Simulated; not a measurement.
**Single-point calculation of Al23O36 (charge −2) (part 1 of 3)**

The run: single-point calculation of Al23O36 (defect cell, 59 atoms in the cell, total charge −2). Method and program: DFT PBE, scalar-relativistic, plane waves, PAW, spin-polarised.

The structure derives from a Materials Project entry.

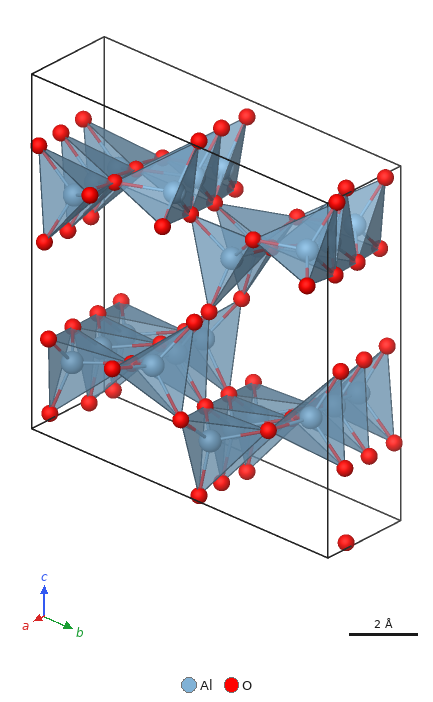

The input geometry (polyhedral view of the cell of the calculation, seen slightly off an axis; polyhedra are completed across the faces of the cell).

Results in brief:

| quantity | value |
| --- | --- |
| outcome | converged |
| electrons treated | 287 |
| free energy | −32857.2814 eV |
| Fermi energy | 3.820 eV |
| gap on the k-point mesh | 0.57 eV |
| net moment of the cell | 1.00 μB |
| integrated absolute moment | 1.08 μB |
| largest force (length of the vector) | 1.717 eV/Å |
| hardware | 4 threads of Intel Xeon (Sapphire Rapids), 64 GiB of memory available, shared host |
| wall time | 3.3 min (CPU time 13 min) |
| peak memory | 3.5 GiB |

Remarks:

The k-point mesh is coarse for a cell of this size, so the results may not be converged.

Input:
```yaml
crystal:
  lattice:
    - [0.0, 0.0, 9.359586]
    - [-9.227554, 0.0, -3.119862]
    - [4.613777, -9.563279, 0.0]
  atoms:
    - { symbol: Al, position: [0.5379761361, 0.1024011804, 0.6835339383] }
    - { symbol: Al, position: [0.8755493781, 0.1138448245, 0.6873929074] }
    - { symbol: Al, position: [0.370673634, 0.6090621409, 0.6709447923] }
    - { symbol: Al, position: [0.7128584198, 0.6053825204, 0.6708888626] }
    - { symbol: Al, position: [0.2011726925, 0.0978229467, 0.6855789555] }
    - { symbol: Al, position: [0.9570708185, 0.3993024585, 0.3193726607] }
    - { symbol: Al, position: [0.4608056405, 0.8901200262, 0.3318118379] }
    - { symbol: Al, position: [0.7952008126, 0.8924163206, 0.3350883245] }
    - { symbol: Al, position: [0.2972880901, 0.4079210969, 0.3276963791] }
    - { symbol: Al, position: [0.633893213, 0.3981595827, 0.3194868155] }
    - { symbol: Al, position: [0.1282579128, 0.8902889248, 0.3333528987] }
    - { symbol: Al, position: [0.9773339659, 0.9247780217, 0.8383617126] }
    - { symbol: Al, position: [0.4766015499, 0.4210151703, 0.8075446271] }
    - { symbol: Al, position: [0.816511602, 0.4376332048, 0.8068735278] }
    - { symbol: Al, position: [0.3107910194, 0.9219358763, 0.8373445292] }
    - { symbol: Al, position: [0.6456435915, 0.919720337, 0.8241477216] }
    - { symbol: Al, position: [0.150415668, 0.4386678179, 0.8047642672] }
    - { symbol: Al, position: [0.6839650747, 0.059714229, 0.1749793274] }
    - { symbol: Al, position: [0.1867068283, 0.5644169755, 0.154804385] }
    - { symbol: Al, position: [0.5190265711, 0.5644095627, 0.1570377331] }
    - { symbol: Al, position: [0.0224843082, 0.0761389665, 0.1882241237] }
    - { symbol: Al, position: [0.3554180868, 0.0765928016, 0.1873084061] }
    - { symbol: Al, position: [0.8528050694, 0.5667945448, 0.1568986438] }
    - { symbol: O, position: [0.9823593187, 0.4373933009, 0.7273795554], spin: 0.28 }
    - { symbol: O, position: [0.4956044024, 0.9752229486, 0.7716440043] }
    - { symbol: O, position: [0.8324523439, 0.9831269414, 0.7741015107] }
    - { symbol: O, position: [0.3270224734, 0.4522064164, 0.7302362249] }
    - { symbol: O, position: [0.6486742441, 0.450257958, 0.7313338694] }
    - { symbol: O, position: [0.1588988564, 0.9683899181, 0.7725540751] }
    - { symbol: O, position: [0.0147409072, 0.034113945, 0.0170760405], spin: 0.11 }
    - { symbol: O, position: [0.5077370205, 0.5202930265, -0.0145154046], spin: 0.07 }
    - { symbol: O, position: [0.8398823941, 0.5256982886, -0.0138317333], spin: 0.07 }
    - { symbol: O, position: [0.3447813737, 0.033538756, 0.01582201], spin: 0.1 }
    - { symbol: O, position: [0.6614171411, -0.0215816625, -0.0004900416], spin: 0.06 }
    - { symbol: O, position: [0.1798998883, 0.5257919576, -0.0155178383], spin: 0.08 }
    - { symbol: O, position: [0.7557697892, 0.2778558669, 0.2593100312] }
    - { symbol: O, position: [0.2572710672, 0.7785973207, 0.2692259709] }
    - { symbol: O, position: [0.5912265237, 0.7792921135, 0.2697996226] }
    - { symbol: O, position: [0.0914462288, 0.2945540765, 0.2860231052] }
    - { symbol: O, position: [0.4284316241, 0.2953200328, 0.2866605609] }
    - { symbol: O, position: [0.9243744059, 0.7803366655, 0.2713302369] }
    - { symbol: O, position: [0.8839959095, 0.7197107961, 0.7829336434], spin: 0.12 }
    - { symbol: O, position: [0.4042672069, 0.2063179966, 0.7442526256] }
    - { symbol: O, position: [0.7392933784, 0.2162416969, 0.7461283125] }
    - { symbol: O, position: [0.2676878898, 0.7166168325, 0.780618877], spin: 0.12 }
    - { symbol: O, position: [0.5756155181, 0.7052510395, 0.7225925631] }
    - { symbol: O, position: [0.0796086024, 0.2163615018, 0.7454894718] }
    - { symbol: O, position: [-0.0008751781, 0.5030170981, 0.2084944399] }
    - { symbol: O, position: [0.5021147919, 0.0169882236, 0.2405696439] }
    - { symbol: O, position: [0.8367959729, 0.0171055111, 0.2418223154] }
    - { symbol: O, position: [0.3314189868, 0.5015509369, 0.208833722] }
    - { symbol: O, position: [0.6655551234, 0.5037553985, 0.2107577339] }
    - { symbol: O, position: [0.1708105964, 0.0202875457, 0.2444013931] }
    - { symbol: O, position: [-0.034326216, 0.5406505719, 0.4938846406], spin: 0.81 }
    - { symbol: O, position: [0.5014764782, 3.24335e-05, 0.5062486654], spin: 0.06 }
    - { symbol: O, position: [0.8346114559, 0.0026453749, 0.5098591782], spin: 0.07 }
    - { symbol: O, position: [0.3329000296, 0.5451228605, 0.4950693436] }
    - { symbol: O, position: [0.7060174954, 0.5269179708, 0.4908309357], spin: 0.21 }
    - { symbol: O, position: [0.1670088818, -0.004320884, 0.5081900968], spin: 0.06 }
magnetization:
  spin_polarized: true
total_charge: -2
basis:
  ecutwfc: 420
  fft_grid_basis: typed
kpoints:
  mp_grid: { grid: [2, 2, 1] }
hamiltonian:
  xc: pbe
  pseudopotentials: { kind: paw }
scf:
  occupations: { method: gaussian, width: 0.05 }
output:
  forces: true
  stress: false
  eigenvalues: true
  bader: true
  write_density: true
  volumetric_format: npy
  populations: true
```

Run as:
```bash
dft run input.yaml --threads 4 --pin off --max-ram 10240MiB --backend cpu --events-out ev --progress --plain --runs-dir out
```

Log:
```
Engine: dft, x86_64-unknown-linux-gnu
Pseudopotentials: kind: paw
Pseudopotential: Al, paw, valence charge 3, recommended cutoff 420 eV (normal), Al.paw
Pseudopotential: O, paw, valence charge 6, recommended cutoff 420 eV (normal), O.paw
Functional definition: PBE
  parameter kappa = 0.804
  parameter beta = 0.06672455060314922
  exchange = pbe_x(kappa = kappa, mu = beta*pi^2/3)
  correlation = pbe_c(beta = beta)
Crystal: 59 atoms, lattice volume = 825.943 Å³
Basis set: ecut = 420 eV, 16159 PW (Γ), exchange–correlation on 128×144×144 points (8 copies of the dense FFT grid, shifted against one another)
Bands: 204, of which v1, the nominal top of the filled ones, is band 144 counted from 1 (143 counted from 0)
Symmetry: 1 space group operations
Space group: P1 (ITA 1), of the structure as read, at distance tolerance 9.4e-5 Å
Magnetic group: BNS 1.1 (UNI 1), of the structure as read, at distance tolerance 9.4e-5 Å
k-points: 4
Non-local potential: Al, projectors of the file, l = 0: 2, l = 1: 2, l = 2: 1
Non-local potential: O, projectors of the file, l = 0: 2, l = 1: 2, l = 2: 1
PAW form: soft (Blöchl's): semilocal exchange-correlation on the pseudo side does not see the compensation charge
PAW one-centre angular grid: Al, 110 points (default); XC on 64 Gauss nodes
PAW one-centre angular grid: O, 110 points (default); XC on 64 Gauss nodes
Initial density: superposition of atomic densities (chi_scale 0.1, normalization cell, long waves kept (reshape's long-wave potential 0.18 eV rms))
Starting moments: Σ|m| = 2.22 μB on 14 of 59 sites
Initial wavefunctions: pseudopotential atomic-orbital guess
Functional: x = pbe(κ = 0.804, μ = 0.2195149727645171), c = pbe(β = 0.06672455060314922)
SCF iter   1: F=—  HF=-32884.965506 eV  |F-HF|=—  |Δ(HF+E_count)|=         —  Δρ=5.65e-2 (↑5.08e-2 ↓5.65e-2)  dr2=1.03e2  dr2_m=5.16e-1  M=1.000 μB ∫|m|=1.288 μB  β_m=0.30  ethr=3.10e-3  ⟨swp⟩=6.0  Hψ=6816  notcnv=0  defer=139
preconditioner: auto → Resta (q_TF=auto, 2.288 Å⁻¹)  ε∞=2.8  [insulator: Δε(μ)=0.272 eV  Ē_g=16.180 eV  σ=0.050 eV  W_gap=1.00  n_scr=168 (ndim 8)  ℏωp=21.9 eV  f_vac=0.055  D(μ)=0.01/eV (n_scr^D=0)  ε∞_Penn≈2.8]
spin=Collinear: Resta preconditioning applied to the charge; magnetization (m = ρ↑ − ρ↓) channel mixes plain (no charge-response kernel on spin).
SCF iter   2: F=—  HF=-32861.853403 eV  |F-HF|=—  |Δ(HF+E_count)|=    2.31e1  Δρ=2.56e-2 (↑2.23e-2 ↓2.56e-2)  dr2=2.14e1  dr2_m=2.34e-1  M=1.000 μB ∫|m|=1.252 μB  β_m=0.30  ethr=3.10e-3  ⟨swp⟩=2.5  Hψ=3080  notcnv=0  defer=436
SCF iter   3: F=—  HF=-32857.417981 eV  |F-HF|=—  |Δ(HF+E_count)|=    4.44e0  Δρ=1.52e-2 (↑1.50e-2 ↓1.52e-2)  dr2=3.91e0  dr2_m=1.22e-1  M=1.000 μB ∫|m|=1.223 μB  β_m=0.30  ethr=3.10e-3  ⟨swp⟩=2.2  Hψ=2725  notcnv=0  defer=436
SCF iter   4: F=—  HF=-32857.099652 eV  |F-HF|=—  |Δ(HF+E_count)|=   3.18e-1  Δρ=4.01e-3 (↑3.91e-3 ↓4.01e-3)  dr2=2.00e-1  dr2_m=7.61e-2  M=1.000 μB ∫|m|=1.191 μB  β_m=0.30  ethr=1.36e-3  ⟨swp⟩=3.0  Hψ=2220  notcnv=0  defer=436
SCF iter   5: F=—  HF=-32857.190970 eV  |F-HF|=—  |Δ(HF+E_count)|=   9.13e-2  Δρ=3.03e-3 (↑3.03e-3 ↓2.46e-3)  dr2=4.43e-2  dr2_m=4.23e-2  M=1.000 μB ∫|m|=1.165 μB  β_m=0.30  ethr=6.97e-5  ⟨swp⟩=2.5  Hψ=2826  notcnv=0  defer=430
SCF iter   6: F=—  HF=-32857.235538 eV  |F-HF|=—  |Δ(HF+E_count)|=   4.46e-2  Δρ=2.11e-3 (↑2.11e-3 ↓1.83e-3)  dr2=1.76e-2  dr2_m=2.41e-2  M=1.000 μB ∫|m|=1.147 μB  β_m=0.30  ethr=1.54e-5  ⟨swp⟩=2.0  Hψ=2136  notcnv=0  defer=430
SCF iter   7: F=—  HF=-32857.268272 eV  |F-HF|=—  |Δ(HF+E_count)|=   3.27e-2  Δρ=1.37e-3 (↑1.34e-3 ↓1.37e-3)  dr2=2.02e-3  dr2_m=1.34e-2  M=1.000 μB ∫|m|=1.132 μB  β_m=0.30  ethr=6.13e-6  ⟨swp⟩=2.0  Hψ=2192  notcnv=0  defer=430
Mixer restart at iter 7: flushing history
spin-set hold released at iteration 7 (site moments contracting): the magnetisation degrees of freedom join the quasi-Newton model from the next iteration; the mixer history was flushed
SCF iter   8: F=—  HF=-32857.273374 eV  |F-HF|=—  |Δ(HF+E_count)|=   5.10e-3  Δρ=1.08e-3 (↑9.79e-4 ↓1.08e-3)  dr2=1.08e-3  dr2_m=7.78e-3  M=1.000 μB ∫|m|=1.120 μB  β_m=0.65  ethr=7.03e-7  ⟨swp⟩=2.0  Hψ=2182  notcnv=0  defer=430
SCF iter   9: F=—  HF=-32857.281480 eV  |F-HF|=—  |Δ(HF+E_count)|=   8.11e-3  Δρ=4.37e-4 (↑3.82e-4 ↓4.37e-4)  dr2=4.10e-3  dr2_m=1.62e-4  M=1.000 μB ∫|m|=1.088 μB  β_m=0.53  ethr=3.77e-7  ⟨swp⟩=3.0  Hψ=3058  notcnv=0  defer=430
SCF iter  10: F=—  HF=-32857.280883 eV  |F-HF|=—  |Δ(HF+E_count)|=   5.97e-4  Δρ=9.84e-5 (↑5.14e-5 ↓9.84e-5)  dr2=1.22e-4  dr2_m=2.59e-5  M=1.000 μB ∫|m|=1.084 μB  β_m=0.65  ethr=3.77e-7  ⟨swp⟩=2.8  Hψ=2198  notcnv=0  defer=430
SCF iter  11: F=—  HF=-32857.280917 eV  |F-HF|=—  |Δ(HF+E_count)|=   3.45e-5  Δρ=5.55e-5 (↑3.31e-5 ↓5.55e-5)  dr2=3.85e-5  dr2_m=5.12e-6  M=1.000 μB ∫|m|=1.082 μB  β_m=0.65  ethr=4.25e-8  ⟨swp⟩=2.0  Hψ=2182  notcnv=0  defer=430
SCF iter  12: F=—  HF=-32857.281375 eV  |F-HF|=—  |Δ(HF+E_count)|=   4.57e-4  Δρ=2.61e-5 (↑1.28e-5 ↓2.61e-5)  dr2=4.27e-6  dr2_m=1.67e-6  M=1.000 μB ∫|m|=1.081 μB  β_m=0.82  ethr=1.34e-8  ⟨swp⟩=2.1  Hψ=2761  notcnv=0  defer=430
SCF iter  13: F=—  HF=-32857.281379 eV  |F-HF|=—  |Δ(HF+E_count)|=   4.22e-6  Δρ=1.51e-5 (↑7.94e-6 ↓1.51e-5)  dr2=2.19e-6  dr2_m=4.37e-7  M=1.000 μB ∫|m|=1.081 μB  β_m=0.85  ethr=1.49e-9  ⟨swp⟩=2.0  Hψ=2229  notcnv=0  defer=430
SCF iter  14: F=—  HF=-32857.281379 eV  |F-HF|=—  |Δ(HF+E_count)|=   2.94e-7  Δρ=9.63e-6 (↑5.42e-6 ↓9.63e-6)  dr2=9.96e-7  dr2_m=1.44e-7  M=1.000 μB ∫|m|=1.081 μB  β_m=0.80  ethr=7.62e-10  ⟨swp⟩=2.0  Hψ=2274  notcnv=0  defer=430
SCF iter  15: F=—  HF=-32857.281379 eV  |F-HF|=—  |Δ(HF+E_count)|=   8.36e-8  Δρ=3.92e-6 (↑1.84e-6 ↓3.92e-6)  dr2=9.42e-8  dr2_m=3.61e-8  M=1.000 μB ∫|m|=1.081 μB  β_m=0.90  ethr=3.48e-11  ⟨swp⟩=16.6  Hψ=10601  notcnv=0
SCF iter  16: F=—  HF=-32857.281379 eV  |F-HF|=—  |Δ(HF+E_count)|=   7.14e-8  Δρ=2.73e-6 (↑2.25e-6 ↓2.73e-6)  dr2=1.35e-7  dr2_m=5.56e-9  M=1.000 μB ∫|m|=1.081 μB  β_m=0.73  ethr=3.28e-11  ⟨swp⟩=4.0  Hψ=4522  notcnv=0
SCF iter  17: F=-32857.281379 eV  HF=-32857.281379 eV  |F-HF|=2.66e-9  |Δ(HF+E_count)|=   2.60e-8  Δρ=5.63e-7 (↑3.58e-7 ↓5.63e-7)  dr2=3.68e-9  dr2_m=9.33e-10  M=1.000 μB ∫|m|=1.081 μB  ethr=3.28e-11  ⟨swp⟩=2.0  Hψ=4315  notcnv=0
SCF 1 converged in 17 iterations: F = -32857.281379 eV  dr2 = 3.68e-9
  greatest PAW one-centre occupation: 0.882 electrons in one spin orbital (limit 2), on the O atom at site 53 (counted from 0), in its partial waves of l = 0
```

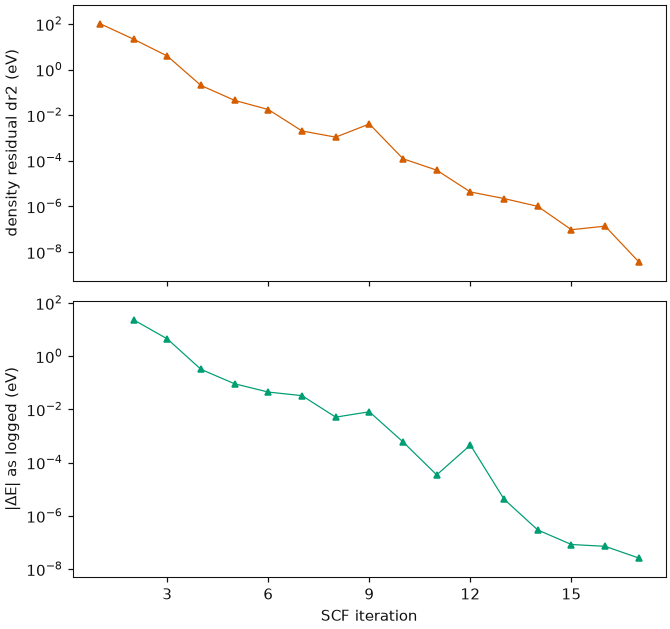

Convergence of the self-consistent field: density residual dr2 and size of the energy change against the SCF iteration. The residual comes down, with one marked jump up, by a factor of about 4, at step 9.

```
SCF converged after 17 iterations
Magnetization: 1.0000 μB (144.0000 up, 143.0000 down)
Absolute magnetization: 1.0827 μB (∫|ρ↑−ρ↓|, with the PAW one-centre terms)
Spin contamination: 0.0035 ħ² per cell (⟨S²⟩ above its minimum at these occupations)
```
